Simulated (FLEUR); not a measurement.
# Magnetic state of CrI2 monolayer from several starts

Aim: find out whether CrI2 monolayer carries moments, and which collinear order costs least.

Main program and level: FLEUR MaX-R8.1; LDA (VWN) with U = 3.5 eV on Cr d; all-electron FLAPW film, Dirac cores, scalar-relativistic bands.

## (1) The starting structure

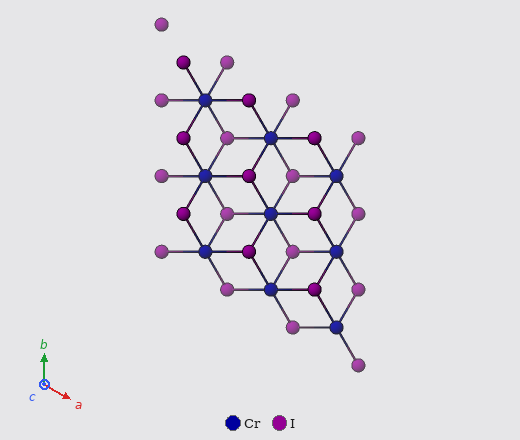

Start, viewed from above; chromium blue, iodine purple. 3×3×1 cells are drawn. Bonds to atoms that aren't drawn are left out. Some periodic images of atoms are drawn too.

The cell holds 3 atoms: 1 Cr and 2 I. Cell: a = 4.101 Å, b = 4.101 Å, c = 18.259 Å, α = 90.0°, β = 90.0°, γ = 120.0°. It derives from CrI2. One layer cut from the bulk crystal, unrelaxed. Vacuum lies along c.

Structure file:

```
Cr I
1.0
     4.10119    0.00000    0.00000
    -2.05060    3.55174    0.00000
     0.00000    0.00000   18.25888
Cr I
1 2
Direct
  0.66667 0.33333 0.50029
  0.00000 0.00000 0.41076
  0.33333 0.66667 0.58924
```

## (2) Run 1 (ferro +)

The parallel start is the test of whether parallel moments hold. The U counters the self-interaction that shrinks the moments of a localised shell.

inpgen writes inp.xml from crystal.txt; cutoffs, mixing, functional, smearing and local orbitals are then set in the file. The k list default-1 (kpts.xml, not shown) is a Γ-centred 6×6×1 mesh; where the ranks do not divide the number of points, some are split in two of half the weight.

inp.xml reads:

```
<?xml version="1.0" encoding="UTF-8" standalone="no"?>
<fleurInput fleurInputVersion="0.39">
   <comment>
      CrI2
   </comment>
   <calculationSetup>
      <cutoffs Kmax="3.6" Gmax="10.8" GmaxXC="10.8" numbands="0"/>
      <scfLoop itmax="130" minDistance="0.0001" maxIterBroyd="25" imix="Anderson" alpha="0.03" precondParam="0.0" spinf="2.0" sdNocoIR="T"/>
      <coreElectrons ctail="T" frcor="F" kcrel="0" coretail_lmax="0"/>
      <xcFunctional name="vwn" relativisticCorrections="F"/>
      <magnetism jspins="2"/>
      <soc l_soc="F" theta="0.0" phi="0.0" spav="F"/>
      <expertModes spex="0" secvar="F"/>
      <geometryOptimization l_f="F" forcealpha="1.0" forcemix="BFGS" epsdisp="0.00001" epsforce="0.00001"/>
      <ldaU l_linMix="F" mixParam="0.05" spinf="1.0"/>
   </calculationSetup>
   <cell>
      <bzIntegration valenceElectrons="48.0" mode="hist" fermiSmearingEnergy="0.00183747">
         <kPointListSelection listName="default-1"/>
         <xi:include xmlns:xi="http://www.w3.org/2001/XInclude" href="kpts.xml"> </xi:include>
      </bzIntegration>
      <xi:include xmlns:xi="http://www.w3.org/2001/XInclude" href="sym.xml"> </xi:include>
      <filmLattice scale="1.0" dVac="12.12" dTilda="14.62">
         <bravaisMatrixFilm>
            <row-1>    7.7501291649270101     0.0000001158969032</row-1>
            <row-2>   -3.8750646828363089     6.7118086814827151</row-2>
         </bravaisMatrixFilm>
         <vacuumEnergyParameters vacuum="1" spinUp="-.25" spinDown="-.25"/>
         <vacuumEnergyParameters vacuum="2" spinUp="-.25" spinDown="-.25"/>
      </filmLattice>
   </cell>
   <atomSpecies>
      <species name="Chromium (3.000" element="Cr" atomicNumber="24">
         <mtSphere radius="2.58" gridPoints="853" logIncrement="0.014"/>
         <atomicCutoffs lmax="10" lnonsphr="8"/>
         <electronConfig flipSpins="F">
            <coreConfig>(1s1/2) (2s1/2) (2p1/2) (2p3/2)</coreConfig>
            <valenceConfig>(3s1/2) (3p1/2) (3p3/2) (4s1/2) (3d3/2) (3d5/2)</valenceConfig>
            <stateOccupation state="(4s1/2)" spinUp="0.5" spinDown="0.5"/>
            <stateOccupation state="(3d3/2)" spinUp="1.0" spinDown="1.0"/>
            <stateOccupation state="(3d5/2)" spinUp="3.0" spinDown="0.0"/>
         </electronConfig>
         <energyParameters s="4" p="4" d="3" f="4"/>
         <ldaU l="2" U="3.5" J="0.0" l_amf="F"/>
         <lo type="SCLO" l="0" n="3" eDeriv="0"/>
         <lo type="SCLO" l="1" n="3" eDeriv="0"/>
      </species>
      <species name="Iodine (I)" element="I" atomicNumber="53">
         <mtSphere radius="2.58" gridPoints="853" logIncrement="0.015"/>
         <atomicCutoffs lmax="10" lnonsphr="8"/>
         <electronConfig flipSpins="F">
            <coreConfig>(1s1/2) (2s1/2) (2p1/2) (2p3/2) (3s1/2) (3p1/2) (3p3/2) (4s1/2) (3d3/2) (3d5/2) (4p1/2) (4p3/2)</coreConfig>
            <valenceConfig>(5s1/2) (4d3/2) (4d5/2) (5p1/2) (5p3/2)</valenceConfig>
            <stateOccupation state="(5p1/2)" spinUp="0.833333" spinDown="0.833333"/>
            <stateOccupation state="(5p3/2)" spinUp="1.666667" spinDown="1.666667"/>
         </electronConfig>
         <energyParameters s="5" p="5" d="5" f="4"/>
         <lo type="SCLO" l="2" n="4" eDeriv="0"/>
      </species>
   </atomSpecies>
   <atomGroups>
      <atomGroup species="Chromium (3.000">
         <filmPos label="                   1">-1.000/3.000 1.000/3.000 .0100407462</filmPos>
         <force calculate="T" relaxXYZ="TTT"/>
      </atomGroup>
      <atomGroup species="Iodine (I)">
         <filmPos label="                   2">.0000000000 .0000000000 -3.0791966784</filmPos>
         <force calculate="T" relaxXYZ="TTT"/>
      </atomGroup>
      <atomGroup species="Iodine (I)">
         <filmPos label="                   3">1.000/3.000 -1.000/3.000 3.0791966784</filmPos>
         <force calculate="T" relaxXYZ="TTT"/>
      </atomGroup>
   </atomGroups>
   <output dos="F" band="F" slice="F">
      <bandDOS minEnergy="-.5*Htr" maxEnergy="0.5*Htr" sigma="0.015" storeEVData="T"/>
      <plotting iplot="0" polar="F">
         <plot TwoD="T" vec1="  1.0  0.0  0.0" vec2="  0.0  1.0  0.0" vec3="  0.0  0.0  1.0" zero="  0.0  0.0 -0.5" file="plot"/>
      </plotting>
      <moessbauerParams electricFieldGradient="F" isomerShift="F" coreHyperfine="F" valenceHyperfine="F"/>
   </output>
</fleurInput>
```

crystal.txt reads:

```
CrI2
&input film=T cartesian=F /
4.10119173569  0.00000006133  0.00000000000
-2.05059592096  3.55173619823  0.00000000000
0.00000000000  0.00000000000  1.00000000000
1.8897261246
1.0 1.0 1.0

3
24 0.66666666667  0.33333333333  0.01004074622 : 3.000
53 0.00000000000  0.00000000000  -3.07919667837
53 0.33333333333  0.66666666667  3.07919667837

&kpt div1=6 div2=6 div3=1 gamma=T /
```

Run with:

```
$ OMP_NUM_THREADS=1 inpgen -f crystal.txt > inpgen.log  # inp.xml is then edited as shown
$ OMP_NUM_THREADS=4 fleur_MPI > fleur.log
```

Log:

```text
Welcome to FLEUR        (www.flapw.de)
      MaX-Release 8.1          (www.max-centre.eu)

 ========== k-point set info ==========
 Selected k-point list: default-1
 k-point list type: mesh
 6 x 6 x 1
 Number of k points: 7

 ------------Calculation Setup---------------------------
 Number of MPI-tasks      :            1
 Number of PE/node        :            1
 Number of OMP-threads    :            4
 Most efficient MPI parallelization for:
           1           7
 Additional eigenvalue parallelization possible
 Number of basis functions:          653
 Approximate size of matrices (H+S) per k-point:         0.013 GB
 --------------------------------------------------------
 no density matrix found ... skipping LDA+U
 Reset of history
 Iteration:     1   Distance:       9.82293588 me/bohr^3
 Iteration:     2   Distance:       8.85706794 me/bohr^3
 Iteration:     3   Distance:       9.02067988 me/bohr^3
 Iteration:     4   Distance:       9.12196100 me/bohr^3
 Iteration:     5   Distance:       4.47606685 me/bohr^3
 Iteration:     6   Distance:       1.91558341 me/bohr^3
 Iteration:     7   Distance:       1.88608660 me/bohr^3
 Iteration:     8   Distance:       1.01207019 me/bohr^3
 Iteration:     9   Distance:       0.50257830 me/bohr^3
 Iteration:    10   Distance:       0.21576774 me/bohr^3
 Iteration:    11   Distance:       0.30481075 me/bohr^3
 Iteration:    12   Distance:       0.15866866 me/bohr^3
 Iteration:    13   Distance:       0.04011446 me/bohr^3
 Iteration:    14   Distance:       0.03808694 me/bohr^3
 Iteration:    15   Distance:       0.00718148 me/bohr^3
 Iteration:    16   Distance:       0.00566593 me/bohr^3
 Iteration:    17   Distance:       0.00298746 me/bohr^3
 Iteration:    18   Distance:       0.00262516 me/bohr^3
 Iteration:    19   Distance:       0.00066099 me/bohr^3
 Iteration:    20   Distance:       0.00060103 me/bohr^3
 Iteration:    21   Distance:       0.00025585 me/bohr^3
 Iteration:    22   Distance:       0.00010727 me/bohr^3
 Iteration:    23   Distance:       0.00010396 me/bohr^3
 Iteration:    24   Distance:       0.00004904 me/bohr^3

 ********************************************************************
 Run finished successfully
 Stop message:
   all done
 ********************************************************************

--- out.xml (last complete iteration) ---
<iteration numberForCurrentRun="   24" overallNumber="   24">
         [... left out ...]
         <bandgap value="0.1579002963" units="eV"/>
         <sumValenceSingleParticleEnergies value="-59.9827849019" units="Htr"/>
         <FermiEnergy value="-0.1863733050" units="Htr"/>
         <valenceDensity>
            <mtCharges spin="1">
               <mtCharge atomType="1" total="8.3946366" s="1.1518129" p="3.1472538" d="4.0799256" f="0.0131204"/>
               <mtCharge atomType="2" total="7.3937039" s="0.8240806" p="1.5476092" d="5.0148871" f="0.0057254"/>
               <mtCharge atomType="3" total="7.3954087" s="0.8240096" p="1.5488652" d="5.0152385" f="0.0058536"/>
            </mtCharges>
            <mtCharges spin="2">
               <mtCharge atomType="1" total="4.4287605" s="1.1108289" p="3.1149718" d="0.1881737" f="0.0120256"/>
               <mtCharge atomType="2" total="7.4976082" s="0.8213222" p="1.6738729" d="5.0009550" f="0.0012215"/>
               <mtCharge atomType="3" total="7.4980208" s="0.8212349" p="1.6743115" d="5.0010004" f="0.0012324"/>
            </mtCharges>
            <spinDependentCharge spin="1" total="26.0000002" interstitial="2.6901704" mtSpheres="23.1837492" vacuum1="0.0631131" vacuum2="0.0629676"/>
            <spinDependentCharge spin="2" total="22.0000002" interstitial="2.4521188" mtSpheres="19.4243896" vacuum1="0.0617541" vacuum2="0.0617378"/>
            <totalCharge value="48.0000004470"/>
         </valenceDensity>
         [... left out ...]
         <allElectronCharges>
            <spinDependentCharge spin="1" total="67.0000002" interstitial="2.6903980" mtSpheres="64.1835210" vacuum1="0.0631134" vacuum2="0.0629678"/>
            <spinDependentCharge spin="2" total="63.0000002" interstitial="2.4523470" mtSpheres="60.4241608" vacuum1="0.0617544" vacuum2="0.0617381"/>
            <totalCharge value="130.0000004288"/>
         </allElectronCharges>
         <magneticMomentsInMTSpheres units="muBohr">
            <globalMagMoment atomType="1" vec="0.00000   0.00000   3.96588"/>
            <localMagMoment atomType="1" vec="0.00000   0.00000   3.96588"/>
            <globalMagMoment atomType="2" vec="0.00000   0.00000  -0.10390"/>
            <localMagMoment atomType="2" vec="0.00000   0.00000  -0.10390"/>
            <globalMagMoment atomType="3" vec="0.00000   0.00000  -0.10261"/>
            <localMagMoment atomType="3" vec="0.00000   0.00000  -0.10261"/>
         </magneticMomentsInMTSpheres>
         <moessbauerParams unitsHFF="kG" unitsIS="e/bohr^3" unitsEFG="Htr/bohr^2">
         </moessbauerParams>
         <totalEnergy value="   -15275.4710001715" units="Htr">
            <sumOfEigenvalues value="    -9326.5343272702">
               <coreElectrons value="-9266.5515423683"/>
               <valenceElectrons value="-59.9827849019"/>
            </sumOfEigenvalues>
            <densityCoulombPotentialIntegral value="-24933.8250938285"/>
            <densityEffectivePotentialIntegral value="-25462.2757288521"/>
            <chargeDenXCDenIntegral value="-398.5365447432"/>
            <FockExchangeEnergyValence value="0.0000000000"/>
            <FockExchangeEnergyCore value="0.0000000000"/>
            <atomTypeDependentContributions atomType="1">
               <electronNucleiInteractionDifferentMTs value="1249.1139572640"/>
               <MadelungTerm value="-3.3363326797"/>
            </atomTypeDependentContributions>
            <atomTypeDependentContributions atomType="2">
               <electronNucleiInteractionDifferentMTs value="8630.2225934383"/>
               <MadelungTerm value="-16.5508405443"/>
            </atomTypeDependentContributions>
            <atomTypeDependentContributions atomType="3">
               <electronNucleiInteractionDifferentMTs value="8630.2508116292"/>
               <MadelungTerm value="-16.5080358378"/>
            </atomTypeDependentContributions>
            <dftUCorrection value="-0.2192612974"/>
            <tkbTimesEntropy value="0.0008244600"/>
            <freeEnergy value="-15275.4718246315"/>
            <extrapolationTo0K value="-15275.4714124015"/>
         </totalEnergy>
         <ldaUDensityMatrix>
            <densityMatrixFor spin="1" atomType="1" uIndex="1" l="2" U="3.50000000" J="0.00000000">
               (+0.83372,+0.00000) (+0.00000,+0.00000) (+0.00000,+0.00000) (+0.00020,+0.11137) (+0.00000,+0.00000)
               (+0.00000,+0.00000) (+0.75005,+0.00000) (+0.00000,+0.00000) (+0.00000,+0.00000) (+0.00020,-0.11137)
               (+0.00000,+0.00000) (+0.00000,+0.00000) (+0.91240,+0.00000) (+0.00000,+0.00000) (+0.00000,+0.00000)
               (+0.00020,-0.11137) (+0.00000,+0.00000) (+0.00000,+0.00000) (+0.75005,+0.00000) (+0.00000,+0.00000)
               (+0.00000,+0.00000) (+0.00020,+0.11137) (+0.00000,+0.00000) (+0.00000,+0.00000) (+0.83372,+0.00000)
            </densityMatrixFor>
            <densityMatrixFor spin="2" atomType="1" uIndex="1" l="2" U="3.50000000" J="0.00000000">
               (+0.03412,+0.00000) (+0.00000,+0.00000) (+0.00000,+0.00000) (-0.00001,-0.03030) (+0.00000,+0.00000)
               (+0.00000,+0.00000) (+0.05407,+0.00000) (+0.00000,+0.00000) (+0.00000,+0.00000) (-0.00001,+0.03030)
               (+0.00000,+0.00000) (+0.00000,+0.00000) (+0.01179,+0.00000) (+0.00000,+0.00000) (+0.00000,+0.00000)
               (-0.00001,+0.03030) (+0.00000,+0.00000) (+0.00000,+0.00000) (+0.05407,+0.00000) (+0.00000,+0.00000)
               (+0.00000,+0.00000) (-0.00001,-0.03030) (+0.00000,+0.00000) (+0.00000,+0.00000) (+0.03412,+0.00000)
            </densityMatrixFor>
         </ldaUDensityMatrix>
         <ldaUDensityMatrixConvergence>
            <distance spin="1" distance="0.000007"/>
            <distance spin="2" distance="0.000002"/>
         </ldaUDensityMatrixConvergence>
         <densityConvergence units="me/bohr^3">
            <chargeDensity spin="1" distance="0.0000385011"/>
            <chargeDensity spin="2" distance="0.0000126509"/>
            <overallChargeDensity distance="0.0000296678"/>
            <spinDensity distance="0.0000490365"/>
         </densityConvergence>
      </iteration>
```

The job ended after 2.3 min (1 MPI rank of Arm Neoverse V1, shared host; peak memory 0.31 GiB).

Spin moment in the muffin-tin sphere by atom:

```
atom  spin moment in the muffin-tin sphere (μB)
 Cr1                                       3.97
  I2                                      -0.10
  I3                                      -0.10
```

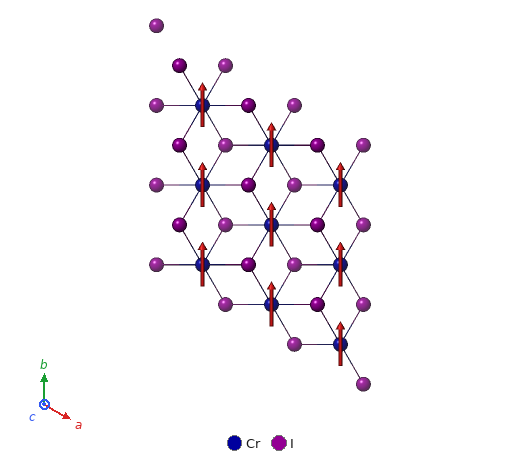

Spin moment in the muffin-tin sphere as arrows, the longest 3.97 μB. Up and down stand for the sign. Arrows give size and sign along the axis of quantisation, drawn up and down the page. Bonds to atoms that aren't drawn are left out. 3×3×1 cells are drawn. Some periodic images of atoms are drawn too.

Numbers from this step:

* free energy: -415666.7639 eV
* program's band gap on this mesh (in a metal only a level spacing): 0.1579 eV
* magnetization: 4 μB
* final state: ferromagnetic, with opposed induced moments

After 24 cycles the largest moment stands at 3.97 μB.

(Continued in part 2 of 3.)

[Logs and program files are shortened in this print: banners, set-up blocks, solver, clock and traceback lines can be left out without a mark of their own.]

[Logs are printed without paths, hosts, clocks, repeated set-up lines and the standing remarks that a program may print on its own settings, such as how far it seeks lower states.]

[Hosts, paths, dates, database ids (printed as entryN), source tags and the programs' standing remarks are cut or masked in the printed files.]

[Where a cell is said to come from a database of computed structures, the database is the Materials Project.]
